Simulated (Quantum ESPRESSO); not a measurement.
# Infrared spectrum of AlAs from first principles

AlAs in the cubic space group F4̄3m, with a = 5.636 Å. The modes were computed with LDA in Quantum ESPRESSO (a plane-wave cutoff of 544 eV and 8 × 8 × 8 k-points), at the computed lattice constants. Each line is drawn with a width of 8 cm⁻¹, chosen for the plot; the lines are those of transverse modes, and the longitudinal ones of polar modes lie higher.

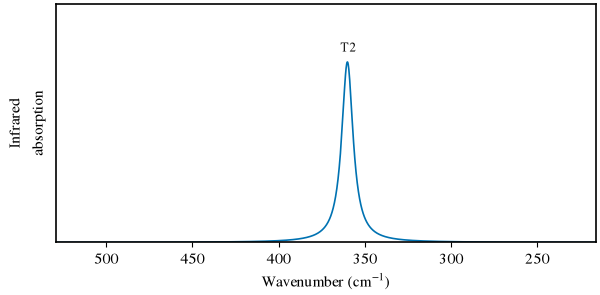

With two atoms in the primitive cell there are 3 optical modes. The two transverse ones lie at 360.1 cm⁻¹; the longitudinal one is lifted by its electric field.

Wall times in the study that this comes from, which may hold more runs than are used here (LDA, AlAs, 2 atoms, k-mesh 8×8×8, cutoff 40 Ry), on shared hosts:

| program | run | hardware | wall time |
| --- | --- | --- | --- |
| Quantum ESPRESSO's pw.x | SCF | 4 MPI ranks of Intel Xeon at 2.50GHz (Skylake/Cascade Lake) | 21 s |
| Quantum ESPRESSO's ph.x | phonons by linear response | 4 MPI ranks of Intel Xeon at 2.50GHz (Skylake/Cascade Lake) | 1.8 min |
| Quantum ESPRESSO's dynmat.x | zone-centre modes, IR and Raman | 1 thread of Intel Xeon at 2.50GHz (Skylake/Cascade Lake) | 1.1 s |

Each time is that of one step. Some steps read the files of earlier runs, which need not all be listed here.

[This study's Quantum ESPRESSO runs used version 7.5.]
